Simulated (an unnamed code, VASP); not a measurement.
**SnGeP2: VASP beside the unnamed code**

Aim: how closely do two programs agree when they are given the same cell, functional and k mesh? The cell is invented: As first built, before any earlier steps moved the atoms: it takes the GeP structure with some of its atoms replaced by other elements, volume scaled by an estimate. It may not be a known or stable phase. The cell comes out of the VASP series on this material, whose earlier steps may have relaxed, scaled or displaced it; both programs get it as it stands.

Program: the unnamed code. Level of theory: plane waves, with VASP 6.6.1 beside it; zone-centre phonons at PBE with D3(BJ). Results are calculated unless marked as measured.

## Step 1: The starting structure

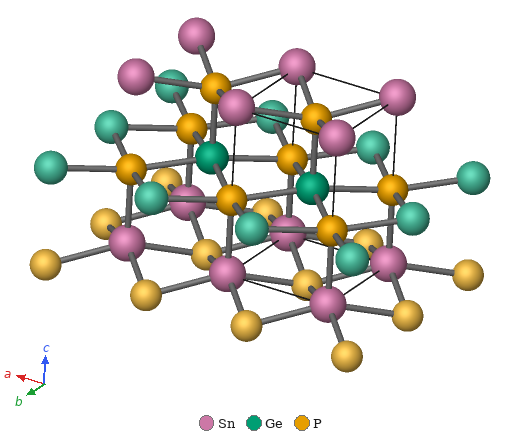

The starting structure, seen from a free direction (tin pink, germanium teal, phosphorus orange). 2×1×1 cells are drawn. Some periodic images of atoms are drawn too.

## Step 2: VASP: zone-centre phonons, PBE with D3(BJ)

Second derivatives magnify differences that forces hide, and they need a tight electronic threshold.

Lines of VASP's logs that name or quote its potential files are left out.

The input, INCAR:

```
SYSTEM = SnGeP2
PREC = Accurate
ENCUT = 410
EDIFF = 1E-08
NELM = 100
ISMEAR = 1
SIGMA = 0.2
LREAL = .FALSE.
ALGO = Normal
GGA = PE
IVDW = 12
NBANDS = 25
LORBIT = 11
LWAVE = .FALSE.
LCHARG = .FALSE.
KPAR = 2
IBRION = 6
NFREE = 2
POTIM = 0.015
ISIF = 2
NSW = 1
```

The input, POSCAR:

```
SnGeP2
1.0
    3.6831089277      0.0000000000      0.0000000000
    0.0000000000      3.6831089277      0.0000000000
    0.0000000000      0.0000000000      5.7864784487
Sn Ge P
1 1 2
Direct
    0.0000000000      0.0000000000      0.0069463039
    0.5000000000      0.5000000000      0.4907288576
    0.5000000000      0.5000000000      0.9069870136
    0.0000000000      0.0000000000      0.4493398248
```

The input, KPOINTS:

```
Automatic mesh
0
Gamma
11 11 7
0 0 0
```

Potentials, in the order of the species: Sn_d, Ge_d and P (PBE family, release 64).

Started as:

```sh
$ mpirun -np 2 vasp_std
```

Numbers of over 12 decimals in the logs are rounded to 6 here.

Log:

```text
[banner, memory and clock lines left out]
running    2 mpi-ranks, on    1 nodes
 distrk:  each k-point on    1 cores,    2 groups
 distr:  one band on    1 cores,    1 groups

 POSCAR found type information on POSCAR SnGeP
 POSCAR found :  3 types and       4 ions
 LDA part: xc-table for (Slater+PW92), standard interpolation
 POSCAR, INCAR and KPOINTS ok, starting setup
 FFT: planning ... GRIDC
 FFT: planning ... GRID_SOFT
 FFT: planning ... GRID
 WAVECAR not read
 entering main loop
       N       E                     dE             d eps       ncg     rms          rms(c)
DAV:   1     0.276092314743E+03    0.27609E+03   -0.16454E+04  4736   0.247E+03
DAV:   2     0.215615590376E+02   -0.25453E+03   -0.24865E+03  4344   0.557E+02
DAV:   3    -0.176144777503E+02   -0.39176E+02   -0.38678E+02  5232   0.158E+02
DAV:   4    -0.191562228710E+02   -0.15417E+01   -0.15379E+01  5004   0.346E+01
DAV:   5    -0.192004251943E+02   -0.44202E-01   -0.44191E-01  6143   0.590E+00    0.595E+00
DAV:   6    -0.189203703706E+02    0.28005E+00   -0.65327E-01  5636   0.621E+00    0.360E+00
DAV:   7    -0.189038203796E+02    0.16550E-01   -0.20771E-01  5994   0.227E+00    0.124E+00
DAV:   8    -0.189016934854E+02    0.21269E-02   -0.26284E-02  5200   0.140E+00    0.179E-01
DAV:   9    -0.189017055694E+02   -0.12084E-04   -0.21175E-03  5482   0.457E-01    0.836E-02
DAV:  10    -0.189017440892E+02   -0.38520E-04   -0.18943E-04  5663   0.933E-02    0.371E-02
DAV:  11    -0.189017672147E+02   -0.23126E-04   -0.40497E-05  5088   0.482E-02    0.810E-03
DAV:  12    -0.189017676159E+02   -0.40126E-06   -0.35376E-06  5461   0.114E-02    0.698E-03
DAV:  13    -0.189017678460E+02   -0.23008E-06   -0.10069E-06  4739   0.654E-03    0.169E-03
DAV:  14    -0.189017678096E+02    0.36453E-07   -0.10238E-07  4697   0.270E-03    0.110E-03
DAV:  15    -0.189017677738E+02    0.35808E-07   -0.10507E-08  3042   0.741E-04    0.433E-04
DAV:  16    -0.189017677587E+02    0.15113E-07   -0.46432E-09  2489   0.503E-04    0.109E-04
DAV:  17    -0.189017677550E+02    0.36225E-08   -0.11395E-09  2391   0.289E-04
   1 F= -.20488625E+02 E0= -.20489252E+02  d E =0.188186E-02
[... from here on, the cycles between the ionic steps are left out ...]
   2 F= -.20488020E+02 E0= -.20488645E+02  d E =0.187470E-02
   3 F= -.20488020E+02 E0= -.20488645E+02  d E =0.187469E-02
   9 F= -.20485890E+02 E0= -.20486469E+02  d E =0.173538E-02
  10 F= -.20487950E+02 E0= -.20488575E+02  d E =0.187404E-02
  11 F= -.20487950E+02 E0= -.20488575E+02  d E =0.187402E-02
  12 F= -.20488308E+02 E0= -.20488914E+02  d E =0.181627E-02
  13 F= -.20487082E+02 E0= -.20487718E+02  d E =0.191030E-02
  14 F= -.20488439E+02 E0= -.20489067E+02  d E =0.188467E-02
  15 F= -.20488439E+02 E0= -.20489067E+02  d E =0.188467E-02
  16 F= -.20487228E+02 E0= -.20487913E+02  d E =0.205502E-02
 Finite differences progress:
  Degree of freedom:   8/  8
  Displacement:        1/  2
  Total:              15/ 16
 bond charge predicted
       N       E                     dE             d eps       ncg     rms          rms(c)
DAV:   1    -0.188990391449E+02    0.13827E-02   -0.45186E-01  4208   0.220E+00    0.199E-01
DAV:   2    -0.189011946169E+02   -0.21555E-02   -0.23293E-02  5369   0.792E-01    0.572E-02
DAV:   3    -0.189011735534E+02    0.21064E-04   -0.45991E-04  5326   0.128E-01    0.346E-02
DAV:   4    -0.189011625186E+02    0.11035E-04   -0.77923E-05  5923   0.473E-02    0.120E-02
DAV:   5    -0.189011640573E+02   -0.15387E-05   -0.11014E-05  5235   0.179E-02    0.830E-03
DAV:   6    -0.189011642361E+02   -0.17880E-06   -0.40675E-07  5803   0.431E-03    0.441E-03
DAV:   7    -0.189011641318E+02    0.10432E-06   -0.43919E-07  4500   0.303E-03    0.862E-04
DAV:   8    -0.189011641325E+02   -0.63210E-09   -0.70487E-08  4420   0.134E-03
  17 F= -.20488072E+02 E0= -.20488634E+02  d E =0.168731E-02
 Finite differences progress:
  Degree of freedom:   8/  8
  Displacement:        2/  2
  Total:              16/ 16
```

Hardware: 2 MPI ranks of Intel Xeon Platinum 8488C (Sapphire Rapids), shared host.

Parts of OUTCAR (step 2):

```text
ion  position               nearest neighbor table
   1  0.000  0.000  0.007-   4 2.56   3 2.67   3 2.67   3 2.67   3 2.67   4 3.23
   2  0.500  0.500  0.491-   3 2.41   4 2.62   4 2.62   4 2.62   4 2.62
   3  0.500  0.500  0.907-   2 2.41   1 2.67   1 2.67   1 2.67   1 2.67
   4  0.000  0.000  0.449-   1 2.56   2 2.62   2 2.62   2 2.62   2 2.62   1 3.23

  LATTYP: Found a simple tetragonal cell.
 ALAT       =     3.6831089277
 C/A-ratio  =     1.5710853418

 Subroutine GETGRP returns: Found  8 space group operations
 (whereof  8 operations were pure point group operations)

The static configuration has the point symmetry C_4v.

 Found     84 irreducible k-points:

   k-points           NKPTS =     84   k-points in BZ     NKDIM =     84   number of bands    NBANDS=     25

   dimension x,y,z NGX =    24 NGY =   24 NGZ =   40
   dimension x,y,z NGXF=    48 NGYF=   48 NGZF=   80

   ENCUT  =  410.0 eV  30.13 Ry    5.49 a.u.   6.08  6.08  9.55*2*pi/ulx,y,z

   NELECT =      38.0000    total number of electrons

 k-points in reciprocal lattice and weights: Automatic mesh
   0.00000000  0.00000000  0.00000000       0.001
   0.09090909  0.00000000  0.00000000       0.005
   0.18181818  0.00000000  0.00000000       0.005
   0.27272727  0.00000000  0.00000000       0.005
   0.36363636  0.00000000  0.00000000       0.005
   0.45454545  0.00000000  0.00000000       0.005
   0.09090909  0.09090909  0.00000000       0.005
   0.18181818  0.09090909  0.00000000       0.009
   0.27272727  0.09090909  0.00000000       0.009
[...]
24      12.4164      0.00000
     25      13.3743      0.00000

 k-point     3 :       0.1818    0.0000    0.0000
  band No.  band energies     occupation
    ...
     15       3.5673      2.00000
     16       4.7244      2.00000
     17       5.9209      2.00000
     18       6.3303      2.00000
     19       6.6297      2.00000
     20       8.5514     -0.00000
     21      11.3055     -0.00000
     22      11.5535     -0.00000
     23      11.8440      0.00000
     24      12.5312      0.00000
    ...

 k-point     4 :       0.2727    0.0000    0.0000
  band No.  band energies     occupation
    ...
     15       2.3124      2.00000
     16       5.1650      2.00000
     17       5.2976      2.00000
     18       6.9714      2.00000
     19       6.9729      2.00000
     20       9.3697     -0.00000
     21      10.5456     -0.00000
     22      11.0683     -0.00000
     23      12.1839      0.00000
     24      12.6408      0.00000
    ...

 k-point     5 :       0.3636    0.0000    0.0000
  band No.  band energies     occupation
    ...
     15       2.2900      2.00000
     16       4.4589      2.00000
     17       5.7541      2.00000
     18       7.2531      2.00351
     19       7.7221      1.10056
     20       9.7016     -0.00000
     21      10.1044     -0.00000
     22      10.4074     -0.00000
     23      11.5049     -0.00000
     24      11.9127      0.00000
    ...

 Edisp (eV)   -1.58691

  Total      -0.15211    -0.15211     0.71828     0.00000     0.00000     0.00000
  in kB      -3.10479    -3.10479    14.66093     0.00000     0.00000     0.00000
  external pressure =        2.82 kB  Pullay stress =        0.00 kB

  energy-cutoff  :      410.00
  volume of cell :       78.50
      direct lattice vectors                 reciprocal lattice vectors
     3.683108928  0.000000000  0.000000000     0.271509754  0.000000000  0.000000000
     0.000000000  3.683108928  0.000000000     0.000000000  0.271509754  0.000000000
     0.000000000  0.000000000  5.786478449     0.000000000  0.000000000  0.172816681

 POSITION                                       TOTAL-FORCE (eV/Angst)
 -----------------------------------------------------------------------------------
      0.00000      0.00000      0.04019        -0.000000      0.000000     -0.229600
      1.84155      1.84155      2.83959         0.000000      0.000000      0.109111
      1.84155      1.84155      5.24826         0.000000      0.000000      0.016609
      0.00000      0.00000      2.58510         0.000000      0.000000      0.103880
 -----------------------------------------------------------------------------------
    total drift:                               -0.000000     -0.000000      0.002568

  FREE ENERGIE OF THE ION-ELECTRON SYSTEM (eV)
  ---------------------------------------------------
  free  energy   TOTEN  =       -20.4880716378 eV

  energy  without entropy=      -20.4897589516  energy(sigma->0) =      -20.48863408

 Eigenvectors and eigenvalues of the dynamical matrix
 ----------------------------------------------------

   1 f  =    9.236190 THz    58.032696 2PiTHz  308.086152 cm-1    38.197797 meV
             X         Y         Z           dx          dy          dz
      0.000000  0.000000  0.040195     0.000000   -0.000000   -0.174145
      1.841554  1.841554  2.839592    -0.000000    0.000000    0.261562
      1.841554  1.841554  5.248261    -0.000000    0.000000   -0.700707
      0.000000  0.000000  2.600095     0.000000   -0.000000    0.640523

   2 f  =    8.591889 THz    53.984430 2PiTHz  286.594565 cm-1    35.533181 meV
             X         Y         Z           dx          dy          dz
      0.000000  0.000000  0.040195     0.000000   -0.000000    0.315587
      1.841554  1.841554  2.839592    -0.000000    0.000000    0.391384
      1.841554  1.841554  5.248261    -0.000000    0.000000   -0.545387
      0.000000  0.000000  2.600095     0.000000   -0.000000   -0.670654

   3 f  =    7.541758 THz    47.386265 2PiTHz  251.565976 cm-1    31.190192 meV
             X         Y         Z           dx          dy          dz
      0.000000  0.000000  0.040195    -0.276675    0.301839    0.000000
      1.841554  1.841554  2.839592    -0.033780    0.036853    0.000000
      1.841554  1.841554  5.248261     0.615136   -0.671083   -0.000000
      0.000000  0.000000  2.600095    -0.022406    0.024444   -0.000000

   4 f  =    7.541758 THz    47.386265 2PiTHz  251.565976 cm-1    31.190192 meV
             X         Y         Z           dx          dy          dz
      0.000000  0.000000  0.040195     0.301839    0.276675    0.000000
      1.841554  1.841554  2.839592     0.036853    0.033780    0.000000
      1.841554  1.841554  5.248261    -0.671083   -0.615136   -0.000000
      0.000000  0.000000  2.600095     0.024444    0.022406    0.000000

   5 f  =    4.061999 THz    25.522290 2PiTHz  135.493691 cm-1    16.799069 meV
             X         Y         Z           dx          dy          dz
      0.000000  0.000000  0.040195    -0.042525   -0.035497    0.000000
      1.841554  1.841554  2.839592    -0.372715   -0.311120   -0.000000
      1.841554  1.841554  5.248261    -0.015203   -0.012691   -0.000000
      0.000000  0.000000  2.600095     0.669620    0.558959    0.000000

   6 f  =    4.061999 THz    25.522290 2PiTHz  135.493691 cm-1    16.799069 meV
             X         Y         Z           dx          dy          dz
      0.000000  0.000000  0.040195    -0.035497    0.042525   -0.000000
      1.841554  1.841554  2.839592    -0.311120    0.372715   -0.000000
      1.841554  1.841554  5.248261    -0.012691    0.015203    0.000000
      0.000000  0.000000  2.600095     0.558959   -0.669620    0.000000

   7 f  =    3.931331 THz    24.701281 2PiTHz  131.135088 cm-1    16.258672 meV
             X         Y         Z           dx          dy          dz
      0.000000  0.000000  0.040195     0.000000    0.000000    0.633755
      1.841554  1.841554  2.839592     0.000000    0.000000   -0.701240
      1.841554  1.841554  5.248261     0.000000    0.000000   -0.298699
      0.000000  0.000000  2.600095    -0.000000   -0.000000    0.131896

   8 f  =    1.990760 THz    12.508315 2PiTHz   66.404612 cm-1     8.233119 meV
             X         Y         Z           dx          dy          dz
      0.000000  0.000000  0.040195    -0.300419   -0.530085   -0.000000
      1.841554  1.841554  2.839592     0.336417    0.593603    0.000000
      1.841554  1.841554  5.248261    -0.110613   -0.195176    0.000000
      0.000000  0.000000  2.600095     0.165662    0.292309   -0.000000

   9 f  =    1.990760 THz    12.508315 2PiTHz   66.404612 cm-1     8.233119 meV
             X         Y         Z           dx          dy          dz
      0.000000  0.000000  0.040195    -0.530085    0.300419   -0.000000
      1.841554  1.841554  2.839592     0.593603   -0.336417    0.000000
      1.841554  1.841554  5.248261    -0.195176    0.110613    0.000000
      0.000000  0.000000  2.600095     0.292309   -0.165662    0.000000

  10 f/i=    0.003706 THz     0.023288 2PiTHz    0.123634 cm-1     0.015329 meV
             X         Y         Z           dx          dy          dz
      0.000000  0.000000  0.040195     0.000000   -0.000000    0.684422
      1.841554  1.841554  2.839592     0.000000   -0.000000    0.535413
      1.841554  1.841554  5.248261     0.000000   -0.000000    0.349776
      0.000000  0.000000  2.600095     0.000000   -0.000000    0.350081

  11 f/i=    0.025550 THz     0.160538 2PiTHz    0.852271 cm-1     0.105668 meV
             X         Y         Z           dx          dy          dz
      0.000000  0.000000  0.040195     0.137372   -0.662694   -0.000000
      1.841554  1.841554  2.839592     0.110478   -0.532956   -0.000000
      1.841554  1.841554  5.248261     0.070470   -0.339952   -0.000000
      0.000000  0.000000  2.600095     0.071817   -0.346450   -0.000000

  12 f/i=    0.025550 THz     0.160538 2PiTHz    0.852271 cm-1     0.105668 meV
             X         Y         Z           dx          dy          dz
      0.000000  0.000000  0.040195    -0.662694   -0.137372    0.000000
      1.841554  1.841554  2.839592    -0.532956   -0.110478    0.000000
      1.841554  1.841554  5.248261    -0.339952   -0.070470    0.000000
      0.000000  0.000000  2.600095    -0.346450   -0.071817    0.000000

 ELASTIC MODULI CONTR FROM IONIC RELAXATION (kBar)
 Direction    XX          YY          ZZ          XY          YZ          ZX
 --------------------------------------------------------------------------------
 XX         -53.2685    -53.2685    170.9474      0.0000      0.0000     -0.0000
 YY         -53.2685    -53.2685    170.9474      0.0000      0.0000     -0.0000
 ZZ         170.9474    170.9474   -898.8281      0.0000     -0.0000      0.0000
 XY           0.0000      0.0000      0.0000      0.0000      0.0000      0.0000
 YZ           0.0000      0.0000     -0.0000      0.0000    -43.5545     -0.0000
 ZX          -0.0000     -0.0000      0.0000      0.0000     -0.0000    -43.5545
 --------------------------------------------------------------------------------

 total charge
# of ion       s       p       d       tot
------------------------------------------
    1        1.182   1.074  10.055  12.311
    2        1.204   0.985  10.049  12.238
    3        1.060   1.433   0.000   2.493
    4        1.079   1.370   0.000   2.450
--------------------------------------------------
tot          4.526   4.862  20.104  29.492

[... 1 further part left out ...]
```

CONTCAR:

```
SnGeP2
   1.00000000000000
     3.6831089277000002    0.0000000000000000    0.0000000000000000
     0.0000000000000000    3.6831089277000002    0.0000000000000000
     0.0000000000000000    0.0000000000000000    5.7864784486999996
  Sn              Ge              P
     1     1     2
Direct
     0.0000000000000000    0.0000000000000000    0.0069463039000013
     0.5000000000000000    0.5000000000000000    0.4907288575999971
     0.5000000000000000    0.5000000000000000    0.9069870136000020
     0.0000000000000000    0.0000000000000000    0.4467475745854719
```

(Continued in part 2 of 2.)

[Lines on the potential files, build, host, timing and source positions are cut from VASP's logs without a mark.]

[Logs are printed without paths, hosts, clocks, repeated set-up lines and the standing remarks that a program may print on its own settings, such as how far it seeks lower states.]

[Hosts, paths, dates, database ids (printed as entryN), source tags and the programs' standing remarks are cut or masked in the printed files.]
